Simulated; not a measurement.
# LaNb2N3: one candidate of a structure search, part 4 of 4

The task: take a trial cell of LaNb2N3 to zero force and stress.

DFT PBE, scalar-relativistic, plane waves, PAW. Earlier steps stand in the parts before.

## Step 5: Final relaxation

The end of the coarse run is made exact in the group found at a tolerance of 0.06 Å and reduced to its primitive cell.

Input file input.yaml:

```yaml
crystal:
  lattice:
    - [2.7758864103, -5.2308738066, 0.0]
    - [2.7758864103, 5.2308738066, 0.0]
    - [0.0, 0.0, 3.1602552152]
  atoms:
    - { symbol: La, position: [0.0, 0.0, 0.0] }
    - { symbol: Nb, position: [0.5, 0.0, 0.5] }
    - { symbol: Nb, position: [0.0, 0.5, 0.5] }
    - { symbol: "N", position: [0.7607697725, 0.2392302275, 0.0] }
    - { symbol: "N", position: [0.2392302275, 0.7607697725, 0.0] }
    - { symbol: "N", position: [0.5, 0.5, 0.5] }
basis:
  ecutwfc: 420
kpoints:
  mp_grid: { grid: [8, 8, 12] }
hamiltonian:
  xc: pbe
scf:
  occupations: { method: gaussian, width: 0.1 }
output:
  forces: true
  stress: true
  eigenvalues: true
  write_density: true
  write_potential: true
  elf: true
  volumetric_format: npy
relax:
  adjacent_minimum: "off"
  f_tol: 0.01
  max_steps: 80
  cell: { stress_tol: 0.05 }
```

Launch:

```bash
dft run input.yaml --threads 1 --pin off --max-ram 2560MiB --backend cpu --events-out ev --progress --plain --runs-dir out
```

Log:

```text
Warning: RAYON_NUM_THREADS=1 ignored (pool sized by the plan → 1); use --threads N
Engine: dft, x86_64-unknown-linux-gnu
Pseudopotentials: kind: paw
Pseudopotential: La, paw, valence charge 11, recommended cutoff 420 eV (normal), La.paw
Pseudopotential: Nb, paw, valence charge 13, recommended cutoff 420 eV (normal), Nb.paw
Pseudopotential: N, paw, valence charge 5, recommended cutoff 420 eV (normal), N.paw
Functional definition: PBE
  parameter kappa = 0.804
  parameter beta = 0.06672455060314922
  exchange = pbe_x(kappa = kappa, mu = beta*pi^2/3)
  correlation = pbe_c(beta = beta)
Crystal: 6 atoms, lattice volume = 91.776 Å³
Basis set: ecut = 420 eV, 1803 PW (Γ), exchange–correlation on 80×80×48 points (8 copies of the dense FFT grid, shifted against one another)
Bands: 32, of which v1, the nominal top of the filled ones, is band 26 counted from 1 (25 counted from 0)
Symmetry: 8 space group operations
Space group: Cmmm (ITA 65), of the structure as read, at distance tolerance 4.5e-5 Å
k-points: 147 of 768
Non-local potential: La, projectors of the file, l = 0: 3, l = 1: 2, l = 2: 2, l = 3: 3
Non-local potential: Nb, projectors of the file, l = 0: 3, l = 1: 2, l = 2: 2, l = 3: 1
Non-local potential: N, projectors of the file, l = 0: 2, l = 1: 2, l = 2: 1
PAW form: soft (Blöchl's): semilocal exchange-correlation on the pseudo side does not see the compensation charge
PAW one-centre angular grid: La, 590 points (default); XC on 64 Gauss nodes
PAW one-centre angular grid: Nb, 590 points (default); XC on 64 Gauss nodes
PAW one-centre angular grid: N, 110 points (default); XC on 64 Gauss nodes
Initial density: superposition of atomic densities (neutral atoms: chi_scale 0, normalization atom), corrected by the library's trained network
Initial wavefunctions: pseudopotential atomic-orbital guess
Functional: x = pbe(κ = 0.804, μ = 0.2195149727645171), c = pbe(β = 0.06672455060314922)
SCF iter   1: F=—  HF=-16507.368999 eV  |F-HF|=—  |Δ(HF+E_count)|=         —  Δρ=1.39e-2  dr2=3.83e-1  ethr=1.77e-3  ⟨swp⟩=4.8  Hψ=18552  notcnv=0
preconditioner: auto → Kerker (q_TF=auto, 2.482 Å⁻¹)  [metal: Δε(μ)=0.007 eV  Ē_g=8.769 eV  σ=0.100 eV  W_gap=0.04  n_scr=28 (ndim 8)  ℏωp=22.6 eV  f_vac=0.000  D(μ)=3.89/eV (n_scr^D=32)]
SCF iter   2: F=—  HF=-16507.333924 eV  |F-HF|=—  |Δ(HF+E_count)|=   3.51e-2  Δρ=7.63e-3  dr2=1.15e-1  ethr=7.37e-4  ⟨swp⟩=1.9  Hψ=6102  notcnv=0  defer=119
SCF iter   3: F=—  HF=-16507.318639 eV  |F-HF|=—  |Δ(HF+E_count)|=   1.53e-2  Δρ=1.24e-3  dr2=1.47e-3  ethr=2.21e-4  ⟨swp⟩=2.1  Hψ=5913  notcnv=0  defer=120
SCF iter   4: F=—  HF=-16507.318674 eV  |F-HF|=—  |Δ(HF+E_count)|=   3.46e-5  Δρ=3.56e-4  dr2=2.15e-4  ethr=2.83e-6  ⟨swp⟩=2.0  Hψ=8098  notcnv=0  defer=120
SCF iter   5: F=—  HF=-16507.318661 eV  |F-HF|=—  |Δ(HF+E_count)|=   1.26e-5  Δρ=1.43e-4  dr2=2.67e-5  ethr=4.13e-7  ⟨swp⟩=2.0  Hψ=7395  notcnv=0  defer=120
SCF iter   6: F=—  HF=-16507.318672 eV  |F-HF|=—  |Δ(HF+E_count)|=   1.07e-5  Δρ=4.30e-5  dr2=1.87e-6  ethr=5.14e-8  ⟨swp⟩=2.1  Hψ=7520  notcnv=0  defer=137
SCF iter   7: F=—  HF=-16507.318672 eV  |F-HF|=—  |Δ(HF+E_count)|=   2.63e-7  Δρ=1.04e-5  dr2=1.57e-7  ethr=3.60e-9  ⟨swp⟩=2.0  Hψ=7100  notcnv=0  defer=137
SCF iter   8: F=-16507.318672 eV  HF=-16507.318672 eV  |F-HF|=2.38e-9  |Δ(HF+E_count)|=   1.14e-8  Δρ=4.08e-6  dr2=1.68e-8  ethr=1.92e-10  ⟨swp⟩=15.7  Hψ=34929  notcnv=0
SCF 1 converged in 8 iterations: F = -16507.318672 eV  dr2 = 1.68e-8
relax step   1: F+E_penalty+E_count = -16507.31867229 eV  Δ(F+E_penalty+E_count) = +0.000e0 eV  max|allowed force component| = 1.069e-2 eV/Å  Δτ_max = 0.0000 Å  P = +0.228 GPa  Ω = 91.776 Å³  (8 SCF iters, dr2 threshold 1.00e-7 eV, accepted)
Crystal: 6 atoms, lattice volume = 91.736 Å³
Basis set: ecut = 420 eV, 1807 PW (Γ), exchange–correlation on 80×80×48 points (8 copies of the dense FFT grid, shifted against one another)
Initial density: handed on by an earlier stage of this run
Initial wavefunctions: those handed on with the density
iter 1 solved again at ethr=5.66e-5 eV; its pass at ethr=3.10e-3 eV (dr2=2.94e-2 eV) is discarded
SCF iter   1: F=—  HF=-16507.326297 eV  |F-HF|=—  |Δ(HF+E_count)|=         —  Δρ=4.43e-3  dr2=2.97e-2  ethr=5.66e-5  ⟨swp⟩=1.2  Hψ=27841  notcnv=0
preconditioner: auto → Kerker (q_TF=auto, 2.482 Å⁻¹)  [metal: Δε(μ)=0.006 eV  Ē_g=8.764 eV  σ=0.100 eV  W_gap=0.03  n_scr=28 (ndim 8)  ℏωp=22.6 eV  f_vac=0.000  D(μ)=4.73/eV (n_scr^D=44)]
SCF iter   2: F=—  HF=-16507.323780 eV  |F-HF|=—  |Δ(HF+E_count)|=   2.52e-3  Δρ=1.33e-3  dr2=3.53e-3  ethr=5.66e-5  ⟨swp⟩=1.4  Hψ=4800  notcnv=0
SCF iter   3: F=—  HF=-16507.323343 eV  |F-HF|=—  |Δ(HF+E_count)|=   4.37e-4  Δρ=3.59e-4  dr2=1.84e-4  ethr=6.79e-6  ⟨swp⟩=1.9  Hψ=5541  notcnv=0
SCF iter   4: F=—  HF=-16507.323324 eV  |F-HF|=—  |Δ(HF+E_count)|=   1.90e-5  Δρ=9.44e-5  dr2=8.29e-6  ethr=3.54e-7  ⟨swp⟩=2.1  Hψ=8143  notcnv=0
SCF iter   5: F=—  HF=-16507.323323 eV  |F-HF|=—  |Δ(HF+E_count)|=   9.21e-7  Δρ=3.28e-5  dr2=9.69e-7  ethr=1.59e-8  ⟨swp⟩=2.0  Hψ=6639  notcnv=0
SCF iter   6: F=-16507.323323 eV  HF=-16507.323323 eV  |F-HF|=2.23e-8  |Δ(HF+E_count)|=   9.69e-8  Δρ=8.17e-6  dr2=8.33e-8  ethr=1.15e-9  ⟨swp⟩=12.5  Hψ=40133  notcnv=0
the search or the solves at the SCF's close seem to have found levels that the self-consistency loop had missed (the run counts 1). By its estimate they hold under 1e-12 electrons; where the run keeps them, the occupations were computed again with them
SCF 2 converged in 6 iterations: F = -16507.323323 eV  dr2 = 8.33e-8
relax step   2: F+E_penalty+E_count = -16507.32332297 eV  Δ(F+E_penalty+E_count) = -4.651e-3 eV  max|allowed force component| = 4.190e-2 eV/Å  Δτ_max = 0.0030 Å  P = +0.095 GPa  Ω = 91.736 Å³  energy of the carried Pulay correction = +7.291e-5 eV  (6 SCF iters, dr2 threshold 6.00e-7 eV, accepted)
Crystal: 6 atoms, lattice volume = 91.585 Å³
iter 1 solved again at ethr=1.87e-6 eV; its pass at ethr=3.10e-3 eV (dr2=9.72e-4 eV) is discarded
SCF iter   1: F=—  HF=-16507.324234 eV  |F-HF|=—  |Δ(HF+E_count)|=         —  Δρ=9.79e-4  dr2=9.99e-4  ethr=1.87e-6  ⟨swp⟩=2.5  Hψ=27473  notcnv=0
preconditioner: auto → Kerker (q_TF=auto, 2.483 Å⁻¹)  [metal: Δε(μ)=0.002 eV  Ē_g=8.753 eV  σ=0.100 eV  W_gap=0.01  n_scr=28 (ndim 8)  ℏωp=22.6 eV  f_vac=0.000  D(μ)=4.59/eV (n_scr^D=44)]
SCF iter   2: F=—  HF=-16507.324113 eV  |F-HF|=—  |Δ(HF+E_count)|=   1.21e-4  Δρ=4.42e-4  dr2=2.05e-4  ethr=1.87e-6  ⟨swp⟩=1.0  Hψ=4704  notcnv=0
SCF iter   3: F=—  HF=-16507.324086 eV  |F-HF|=—  |Δ(HF+E_count)|=   2.67e-5  Δρ=9.24e-5  dr2=9.92e-6  ethr=3.94e-7  ⟨swp⟩=2.3  Hψ=6903  notcnv=0
SCF iter   4: F=—  HF=-16507.324084 eV  |F-HF|=—  |Δ(HF+E_count)|=   2.24e-6  Δρ=2.13e-5  dr2=6.02e-7  ethr=1.91e-8  ⟨swp⟩=2.0  Hψ=7778  notcnv=0
iter 5 did not close the SCF: its close was put off for the readings that it lacked (scf_convergence_deferred on its scf_iter line)
SCF iter   5: F=-16507.324084 eV  HF=-16507.324084 eV  |F-HF|=1.14e-8  |Δ(HF+E_count)|=   1.38e-9  Δρ=5.90e-6  dr2=4.97e-8  ethr=1.16e-9  ⟨swp⟩=2.5  Hψ=8141  notcnv=0
SCF iter   6: F=-16507.324084 eV  HF=-16507.324084 eV  |F-HF|=1.36e-9  |Δ(HF+E_count)|=   4.85e-9  Δρ=2.11e-6  dr2=5.89e-9  ethr=9.55e-11  ⟨swp⟩=7.7  Hψ=33567  notcnv=0
the search or the solves at the SCF's close seem to have found levels that the self-consistency loop had missed (the run counts 1). By its estimate they hold under 1e-12 electrons; where the run keeps them, the occupations were computed again with them
SCF 3 converged in 6 iterations: F = -16507.324084 eV  dr2 = 5.89e-9
relax step   3: F+E_penalty+E_count = -16507.32408402 eV  Δ(F+E_penalty+E_count) = -7.611e-4 eV  max|allowed force component| = 3.013e-4 eV/Å  Δτ_max = 0.0018 Å  P = -0.003 GPa  Ω = 91.585 Å³  energy of the carried Pulay correction = +3.537e-4 eV  (6 SCF iters, dr2 threshold 5.27e-7 eV, accepted)
[... 11 lines left out ...]
relax step   4: F+E_penalty+E_count = -16507.32406007 eV  Δ(F+E_penalty+E_count) = +2.395e-5 eV  max|allowed force component| = 4.287e-3 eV/Å  Δτ_max = 0.0021 Å  P = -0.035 GPa  Ω = 91.692 Å³  energy of the carried Pulay correction = +1.563e-4 eV  (6 SCF iters, dr2 threshold 1.87e-7 eV, accepted)
[... 12 lines left out ...]
relax step   5: F+E_penalty+E_count = -16507.32409728 eV  Δ(F+E_penalty+E_count) = -3.721e-5 eV  max|allowed force component| = 1.514e-3 eV/Å  Δτ_max = 0.0006 Å  P = +0.009 GPa  Ω = 91.675 Å³  energy of the carried Pulay correction = +1.878e-4 eV  (6 SCF iters, accepted)
[... 10 lines left out ...]
relax step   6: F+E_penalty+E_count = -16507.32412552 eV  Δ(F+E_penalty+E_count) = -2.824e-5 eV  max|allowed force component| = 1.529e-3 eV/Å  Δτ_max = 0.0000 Å  P = +0.008 GPa  Ω = 91.675 Å³  stress off target by 5.57e-2 GPa  SCF on the basis re-selected at this cell (its energy is not comparable with the rows above)  (6 SCF iters)
[... 12 lines left out ...]
relax step   7: F+E_penalty+E_count = -16507.32414498 eV  Δ(F+E_penalty+E_count) = -1.946e-5 eV  max|allowed force component| = 3.415e-4 eV/Å  Δτ_max = 0.0005 Å  P = +0.001 GPa  Ω = 91.670 Å³  energy of the carried Pulay correction = +8.034e-6 eV  (6 SCF iters, dr2 threshold 7.76e-9 eV, accepted)
iter 1 solved again at ethr=5.89e-8 eV; its pass at ethr=3.10e-3 eV (dr2=3.06e-5 eV) is discarded
SCF iter   1: F=—  HF=-16507.324125 eV  |F-HF|=—  |Δ(HF+E_count)|=         —  Δρ=2.85e-6  dr2=2.20e-9  ethr=5.89e-8  ⟨swp⟩=4.4  Hψ=35373  notcnv=0
eigensolver tolerance schedule: the retry pair's looser diagonalisation over-reported the residual by 13940.73 of it (diagonalisation noise at 0.36 of the residual, at the tolerance the schedule requests for it); recorded, not acted on — ethr = c·dr2/N_el stays at c = 1.0e-1
preconditioner: auto → Kerker (q_TF=auto, 2.482 Å⁻¹)  [metal: Δε(μ)=0.002 eV  Ē_g=8.752 eV  σ=0.100 eV  W_gap=0.01  n_scr=28 (ndim 8)  ℏωp=22.6 eV  f_vac=0.000  D(μ)=4.58/eV (n_scr^D=40)]
SCF iter   2: F=—  HF=-16507.324142 eV  |F-HF|=—  |Δ(HF+E_count)|=   1.74e-5  Δρ=1.46e-6  dr2=4.53e-10  ethr=4.23e-12  ⟨swp⟩=3.3  Hψ=12620  notcnv=0
SCF iter   3: F=—  HF=-16507.324142 eV  |F-HF|=—  |Δ(HF+E_count)|=  8.62e-10  Δρ=7.16e-7  dr2=1.16e-10  ethr=1.00e-12  ⟨swp⟩=2.2  Hψ=6743  notcnv=0
iter 4 did not close the SCF: its close was put off for the readings that it lacked (scf_convergence_deferred on its scf_iter line)
SCF iter   4: F=-16507.324142 eV  HF=-16507.324142 eV  |F-HF|=3.64e-12  |Δ(HF+E_count)|=  2.95e-10  Δρ=7.89e-8  dr2=8.55e-12  ethr=1.00e-12  ⟨swp⟩=1.0  Hψ=4705  notcnv=0
iter 5 did not close the SCF: its close was put off for the readings that it lacked (scf_convergence_deferred on its scf_iter line)
SCF iter   5: F=-16507.324142 eV  HF=-16507.324142 eV  |F-HF|=0.00e0  |Δ(HF+E_count)|=  3.64e-12  Δρ=3.61e-8  dr2=1.05e-12  ethr=1.00e-12  ⟨swp⟩=1.0  Hψ=4704  notcnv=0
iter 6 did not close the SCF: its close was put off for the readings that it lacked (scf_convergence_deferred on its scf_iter line)
SCF iter   6: F=-16507.324142 eV  HF=-16507.324142 eV  |F-HF|=0.00e0  |Δ(HF+E_count)|=    0.00e0  Δρ=1.19e-8  dr2=1.73e-13  ethr=1.00e-12  ⟨swp⟩=1.0  Hψ=4704  notcnv=0
iter 7 did not close the SCF: its close was put off for the readings that it lacked (scf_convergence_deferred on its scf_iter line)
SCF iter   7: F=-16507.324142 eV  HF=-16507.324142 eV  |F-HF|=7.28e-12  |Δ(HF+E_count)|=    0.00e0  Δρ=5.81e-9  dr2=2.03e-14  ethr=1.00e-12  ⟨swp⟩=1.0  Hψ=4704  notcnv=0
SCF iter   8: F=-16507.324142 eV  HF=-16507.324142 eV  |F-HF|=3.64e-12  |Δ(HF+E_count)|=    0.00e0  Δρ=2.06e-9  dr2=3.24e-15  ethr=1.00e-12  ⟨swp⟩=4.0  Hψ=17784  notcnv=0
SCF 8 converged in 8 iterations: F = -16507.324142 eV  dr2 = 3.24e-15
relax step   8: F+E_penalty+E_count = -16507.32414250 eV  Δ(F+E_penalty+E_count) = +2.477e-6 eV  max|allowed force component| = 3.446e-4 eV/Å  Δτ_max = 0.0000 Å  P = +0.001 GPa  Ω = 91.670 Å³  stress off target by 9.23e-3 GPa  SCF on the basis re-selected at this cell (its energy is not comparable with the rows above)  (8 SCF iters)
basis re-selected at this cell: Δ(F+E_penalty+E_count) = +2.477e-6 eV, ΔP = -0.000 GPa vs the last step (what re-selecting the basis moved, of the pressure what is left beyond the Pulay correction that the steps carried, after the strain that the cell walked since its last selection, with what the two solves' SCF thresholds leave and, on support functions, any second-order correction that the steps lacked; it is no measure of the basis error at this ecutwfc). This SCF's stress stands 9.23e-3 GPa from its target on what of the cell is left free (relax.cell.stress_tol is 5.00e-2 GPa) and its largest allowed force component is 3.45e-4 eV/Å (relax.f_tol is 1.00e-2 eV/Å): within both
SCF converged after 8 iterations
Free energy (F): -16507.324142 eV
Harris-Foulkes:  -16507.324142 eV  (|F-HF|=3.64e-12)
Internal energy: -16507.301219 eV  (E = F + TS)
E sigma→0 (E₀):  -16507.312681 eV
Entropy (-TS):   -0.022924 eV (-3.821 meV/atom)
Fermi energy:    13.504186 eV
--- Per-component energies (eV) ---
  E_band       = -215.728810
  E_kinetic    = 1367.425180
  E_local      = -2962.505416  (includes V_loc(G=0)·N_el)
  E_nonlocal   = 470.816818
  E_hartree    = 1021.206086
  E_xc         = -669.540651
  E_vxc        = -801.133251  (∫ρ·V_xc dr)
  E_paw        = -11942.693621  (= ΣΔE_a)
  E_vpaw       = -332.744604  (= ΣTr[D̂ρ^β])
  E_aug_tail   = 0.000290  (compensation charges beyond the density's cutoff)
  E_ewald      = -3792.009906
  E_smearing   = -0.022924  (= −TS)
  E_closure    = 0.000000  (closes the sum)
  Σ components = -16507.324142   (vs F -16507.324142, Δ=0.00e0)
--- Forces (eV/Å), atoms counted from 1 ---
  atom   1  La    -0.00000000     0.00000000     0.00000000
  atom   2  Nb     0.00000000    -0.00000000     0.00000000
  atom   3  Nb     0.00000000     0.00000000     0.00000000
  atom   4  N      0.00000000     0.00034458     0.00000000
  atom   5  N      0.00000000    -0.00034458     0.00000000
  atom   6  N     -0.00000000     0.00000000     0.00000000
  max |Σ_I F_I| component: 1.08e-19 eV/Å
--- Stress (GPa, compression-positive) ---
       -0.004611       0.000000       0.000000
        0.000000      -0.001212       0.000000
        0.000000       0.000000       0.009225
  P = ⅓ Tr σ = 0.0011 GPa (0.011 kbar)
--- Band table (eV; the first three rows and the last of 147) ---
  k-point 0: bands = ["-42.1702", "-41.9979", "-19.0823", "-18.7068", "-18.1991", "-18.1782", "-18.0337", "-17.9537", "-17.6475", "-3.2492", "-2.4545", "-2.3979", "-1.2434", "0.5998", "1.1917", "6.0064", "6.4915", "8.1114", "10.0549", "10.0784", "10.8720", "11.8562", "12.1891", "12.2069", "12.6458", "12.6733", "13.8259", "13.8745", "13.9887", "14.7350", "15.6422", "15.7347"]
  k-point 1: bands = ["-42.1678", "-41.9957", "-19.0737", "-18.6885", "-18.2109", "-18.1958", "-18.0313", "-17.9835", "-17.6436", "-3.2578", "-2.3752", "-2.3431", "-1.4561", "0.4509", "1.2276", "6.1849", "6.7634", "8.1997", "9.6333", "9.9693", "11.2315", "11.4530", "12.1244", "12.4184", "12.4912", "12.7335", "13.7570", "13.9881", "14.0389", "14.5932", "15.6283", "15.7610"]
  k-point 2: bands = ["-42.1612", "-41.9896", "-19.0503", "-18.6454", "-18.2910", "-18.1868", "-18.0641", "-18.0247", "-17.6328", "-3.2881", "-2.3123", "-2.0769", "-1.9458", "0.1066", "1.3200", "6.6963", "7.4621", "8.4428", "8.8375", "9.7364", "10.6533", "11.8437", "11.9541", "12.2565", "12.7025", "12.9076", "13.4726", "14.1065", "14.1410", "14.3664", "15.6066", "15.7047"]
  k-point 146: bands = ["-42.1341", "-41.9646", "-18.9528", "-18.7161", "-18.3837", "-18.3451", "-18.1523", "-17.9968", "-17.5883", "-3.7547", "-3.0294", "-2.0498", "-2.0233", "0.4904", "1.7615", "6.1017", "7.6305", "8.6586", "9.6459", "10.3284", "10.4139", "10.4447", "10.7750", "11.2639", "11.8321", "12.1598", "14.3861", "15.1148", "15.9033", "15.9431", "16.1021", "16.1047"]
--- Relaxed structure (6 steps of the walk, 6 accepted, 2 SCFs on fresh bases) ---
  F+E_penalty+E_count = -16507.32414250 eV   max|allowed force component| = 3.446e-4 eV/Å   (the final SCF, on the basis selected at the relaxed cell)
  cell:  # Å, volume = 91.6700 Å³
    - [2.7517662984212317, -5.2135154069519185, 0.0]
    - [2.7517662984212317, 5.2135154069519185, 0.0]
    - [0.0, 0.0, 3.1948830883497084]
  atoms:
    - { symbol: La, position: [5.18174502277957e-21, -5.181745022779585e-21, 0.0] }
    - { symbol: Nb, position: [0.5, 2.7755575615628914e-17, 0.49999999999999994] }
    - { symbol: Nb, position: [2.7755575615628914e-17, 0.5, 0.49999999999999994] }
    - { symbol: N, position: [0.7609508707412849, 0.23904912925871513, 0.0] }
    - { symbol: N, position: [0.23904912925871513, 0.7609508707412849, 0.0] }
    - { symbol: N, position: [0.5, 0.5, 0.49999999999999994] }
```

Run time: 1.9 min. Hardware: 1 thread of Intel Xeon 6975P-C (Granite Rapids), shared host; peak memory 0.66 GiB.

Step by step:

| step | E - E(step 1) (eV/cell) | largest force component (eV/Å) | pressure (GPa) | volume (Å³) |
| --- | --- | --- | --- | --- |
| 1 | 0.0000 | 0.0107 | 0.23 | 91.78 |
| 2 | -0.0047 | 0.0419 | 0.09 | 91.74 |
| 3 | -0.0054 | 0.0003 | 0.00 | 91.59 |
| 4 | -0.0054 | 0.0043 | -0.03 | 91.69 |
| 5 | -0.0054 | 0.0015 | 0.01 | 91.67 |
| 6 | -0.0055 | 0.0015 | 0.01 | 91.67 |
| 7 | -0.0055 | 0.0003 | 0.00 | 91.67 |
| 8 | -0.0055 | 0.0003 | 0.00 | 91.67 |

Step 1 is the start. Steps 6, 8 each repeat the geometry before them on a plane-wave basis chosen anew, so the energy can jump there without any move.

Lengths and angles in the start's conventional setting:

|  | before | after | change |
| --- | --- | --- | --- |
| a (Å) | 5.552 | 5.504 | -0.9 % |
| b (Å) | 10.462 | 10.427 | -0.3 % |
| c (Å) | 3.160 | 3.195 | +1.1 % |
| volume (Å³/atom) | 15.30 | 15.28 | -0.1 % |
| shortest distance (Å) | 2.106 | 2.111 | +0.2 % |
| space group (0.01 Å) | Cmmm | Cmmm | same |

The run keeps the 8 symmetry operations of the start, so it could not have lowered the symmetry.

Axes a, b and c in the maps are those of this run's conventional cell (a, b, c = 5.504, 10.427, 3.195 Å).

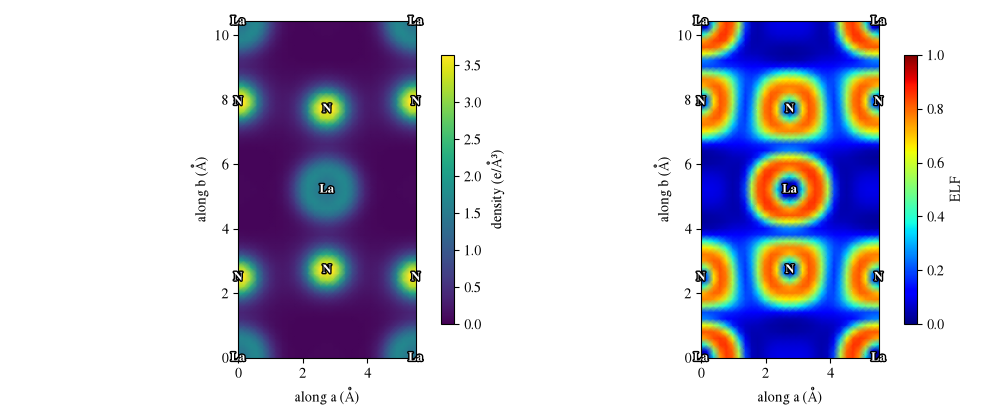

Density (left) and ELF (right) in a lattice plane of the grid's cell (edges 5.50 and 10.43 Å, at 0.000 of the third edge), which holds La and N. Only atoms in the plane are labelled. Both are smooth fields of the valence electrons: close to the nuclei they are not physical.

The highest ELF values outside the cores: 0.85 in the shell around N, 0.6 Å from N.

## Step 6: What came out

What follows sums up all 4 parts. Changes of volume or cell count from the first structure of part 1.

| quantity | value |
| --- | --- |
| symmetry at the end (tolerance 0.05 Å) | space group Cmmm (No. 65) |
| conventional cell | a = 5.504 Å, b = 10.427 Å, c = 3.195 Å, α = 90.00°, β = 90.00°, γ = 90.00° |
| volume | 15.28 Å³/atom |
| energy over the elements (uncorrected; H, N, O, F and Cl as molecules) | -0.10 eV/atom |
| gap on the mesh | none (metal) |

The space group Cmmm (No. 65) is kept, and the volume per atom shrinks by 2.8 % from the first guess. It lies below the elements, which doesn't yet make it stable: competing phases were not computed in this session. No finished test with a distortion of lower symmetry is shown, so the end may be a saddle point. Spin-orbit coupling is left out for La. Other magnetic orders were not searched.
